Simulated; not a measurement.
# YbMn2Sb2 (P-3m1): relaxation of the ions

Where do the atoms of YbMn2Sb2 (P-3m1) settle in the given cell? Aim: a relaxation of the ions, for YbMn2Sb2 (P-3m1), run from a script.

Program: an electronic-structure code through its Python package. Level of theory: DFT PBE, plane waves, PAW. These are calculated values, not measurements.

## 1. Starting point

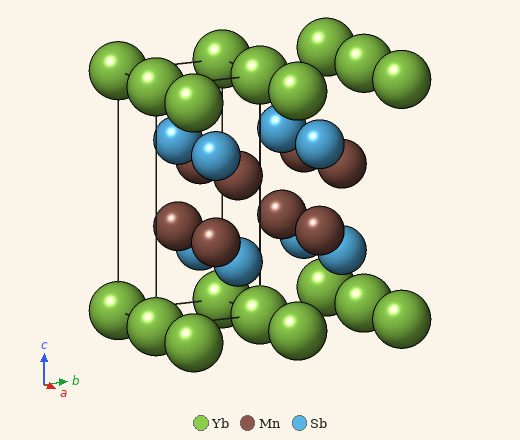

The structure that the script starts from, seen slightly off an axis (ytterbium green, manganese brown, antimony blue). 2×2×1 cells are drawn. Atoms on cell faces are repeated.

The script holds or builds the structure itself.

## 2. The code

relax_ybmn2sb2.py

```python
# -*- coding: utf-8 -*-
'''Ionic relaxation of YbMn2Sb2.'''

import logging
import sys
import warnings

import dft
from ase import Atoms
from ase.io import write
import matplotlib.pyplot as plt
import numpy as np
from pymatgen.core import Structure
from pymatgen.symmetry.analyzer import SpacegroupAnalyzer

logging.basicConfig(stream=sys.stdout, format='%(levelname)s %(message)s')
logger = logging.getLogger('run')
logger.setLevel(logging.INFO)

FUNCTIONAL = 'pbe'
CUTOFF_EV = 550
KMESH = (5, 5, 3)
OCCUPATIONS = 'fermi_dirac'


def main():
    warnings.simplefilter('ignore', dft.DeckWarning)

    atoms = Atoms(
        ['Yb', 'Mn', 'Mn', 'Sb', 'Sb'],
        scaled_positions=[
            (0.0, 0.0, 0.0),
            (1 / 3, 2 / 3, 0.62),
            (2 / 3, 1 / 3, 0.38),
            (1 / 3, 2 / 3, 0.26),
            (2 / 3, 1 / 3, 0.74),
        ],
        cell=[
            (4.522, 0.0, 0.0),
            (-2.261, 3.91616688, 0.0),
            (0.0, 0.0, 7.439),
        ],
        pbc=True,
    )
    atoms.set_initial_magnetic_moments([0.0, 2.8, 2.8, 0.0, 0.0])
    # break the symmetry with a seeded rattle
    atoms.rattle(stdev=0.075, seed=36)
    xtal = dft.Crystal.from_ase(atoms)

    base = (
        xtal.calculation()
        .functional(FUNCTIONAL)
        .basis(CUTOFF_EV)
        .kpoints(*KMESH)
        .occupations(OCCUPATIONS, width=100 * dft.meV)
        .spin('collinear')
        .relax()
    )
    steps = []


    def follow(event):
        if event['event'] != 'relax_step':
            return
        row = event['data']
        steps.append(row)
        logger.info(f'step {row["step"]:3d}  E = {row["lagrangian_ev"]:.5f} eV  largest force component = {row["allowed_force_max_ev_ang"]:.4f} eV/A')


    out = base.session().plan(threads=1).execute(on_event=follow)
    rep = out.report

    first, last = steps[0], steps[-1]
    symbols = [site.symbol for site in out.lattice.sites]
    logger.info(f'energy gained {first["lagrangian_ev"] - last["lagrangian_ev"]:.4f} eV in {len(steps) - 1} steps')

    fig, (top, bottom) = plt.subplots(2, 1, sharex=True, figsize=(4.5, 4))
    top.plot([s['lagrangian_ev'] - last['lagrangian_ev'] for s in steps], 'o-')
    top.set_ylabel('E - E(final) (eV)')
    bottom.semilogy([max(s['allowed_force_max_ev_ang'], 1e-6) for s in steps], 's-')
    bottom.set(xlabel='step', ylabel='largest force (eV/A)')
    fig.tight_layout()
    fig.savefig('relax.png', dpi=100)

    relaxed = Atoms(symbols, positions=[site.position_ang for site in out.lattice.sites], cell=out.lattice.cell_ang, pbc=True)
    write('relaxed.vasp', relaxed, format='vasp')

    logger.info(f'free energy      {rep["free_energy_ev"]:.5f} eV')
    logger.info(f'per atom         {rep["free_energy_ev"] / len(out.lattice.sites):.5f} eV')
    logger.info(f'SCF iterations   {rep["n_iterations"]}  (converged: {rep["converged"]})')

    final = Structure(out.lattice.cell_ang, [s.symbol for s in out.lattice.sites], [s.position_frac for s in out.lattice.sites])
    analyser = SpacegroupAnalyzer(final, symprec=0.01)
    standard = analyser.get_conventional_standard_structure()
    print(analyser.get_crystal_system(), analyser.get_space_group_symbol(), len(standard), 'atoms in the conventional cell')
    print('a b c (A):', [round(x, 4) for x in standard.lattice.abc], ' angles:', [round(x, 2) for x in standard.lattice.angles])
    logger.info(f'mass density {float(final.density):.3f} g/cm^3')


if __name__ == '__main__':
    main()
```

## 3. The run

On the command line:

```
python relax_ybmn2sb2.py
```

Log:

```text
RunWarning: the starting moments were not kept: 1 of 2 ended reversed and 1 kept their direction, counting a site from 0.1 μB. The largest reversed, site 2 (counted from 0, in the order of the report's site_moments_mub), started with +2.8 μB and closes at -3.8e0 μB in its sphere. The net magnetisation is 5.4e-3 μB in size, at most 0.1 of the 5.6 μB that the starting moments add up to as vectors. [...]
INFO step   1  E = -34562.85731 eV  largest force component = 1.2103 eV/A
INFO step   2  E = -34563.02274 eV  largest force component = 0.2131 eV/A
INFO step   3  E = -34563.03523 eV  largest force component = 0.0070 eV/A
INFO step   4  E = -34563.03523 eV  largest force component = 0.0067 eV/A
INFO energy gained 0.1779 eV in 3 steps
INFO free energy      -34563.03523 eV
INFO per atom         -6912.60705 eV
INFO SCF iterations   5  (converged: True)
trigonal P-3m1 5 atoms in the conventional cell
a b c (A): [4.522, 4.522, 7.439]  angles: [90.0, 90.0, 120.0]
INFO mass density 6.636 g/cm^3
```

(Warnings from the package without file and line, shortened, repeats left out.)

Wall time 7.2 min (1 thread of Arm Neoverse V2, shared host); peak memory 1.2 GiB.

File relaxed.vasp afterwards:

```text
Yb Mn Sb
 1.0000000000000000
     4.5220000000000002    0.0000000000000000    0.0000000000000000
    -2.2610000000000001    3.9161668800000000    0.0000000000000000
     0.0000000000000000    0.0000000000000000    7.4390000000000001
 Yb  Mn  Sb
   1   2   2
Cartesian
  0.0016483045753470  0.0035281731651983 -0.0811110219946951
  0.0009940260722725  2.6106927181520638  4.5056372540728677
  2.2637146407585060  1.3082727274624064  2.7717726602729083
  0.0022832773028958  2.6132178161807280  1.8174050214758604
  2.2624690193589161  1.3068079386177607  5.4587941525664849
```

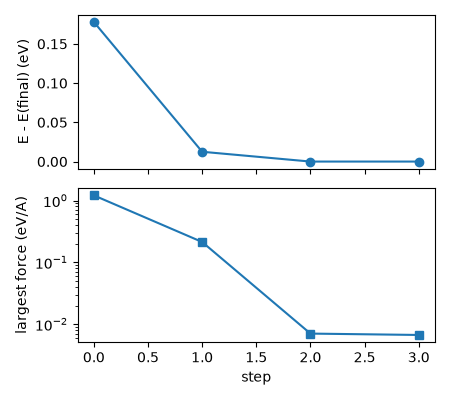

relax.png, as the script drew it.

## 4. What the engine kept of the run

The report of the run holds:

| item | value |
| --- | --- |
| SCF cycles in all | 51 |
| k-points solved | 38 |
| plane waves | 3887 |
| bands | 54 |
| valence electrons | 84 |
| free energy (eV) | -34563.03523 |
| Fermi level (eV) | 10.583 |

## 5. How the relaxation went

The steps of the relaxation:

| step | energy from step 1 (eV/cell) | largest force component (eV/Å) |
| --- | --- | --- |
| 1 | 0.0000 | 1.2103 |
| 2 | -0.1654 | 0.2131 |
| 3 | -0.1779 | 0.0070 |
| 4 | -0.1779 | 0.0067 |

Step 1 is the start.

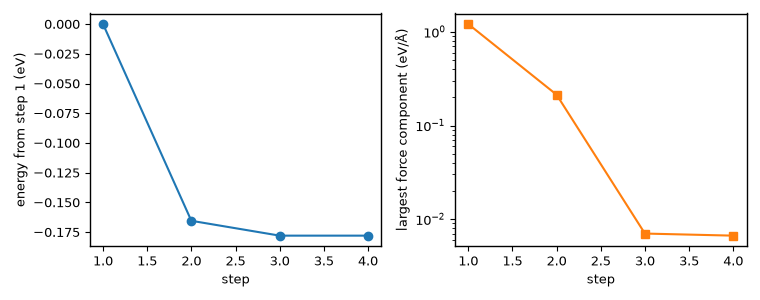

Energy and largest force along the relaxation.

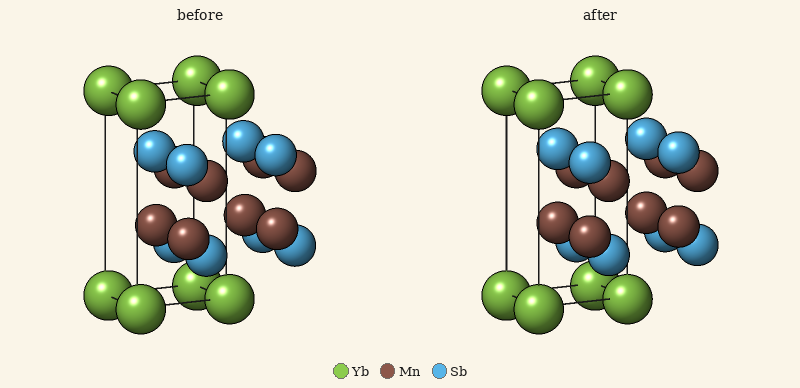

The structure before (left) and after (right) the relaxation, drawn at the same scale.

(Part 1 of 2 ends here.)
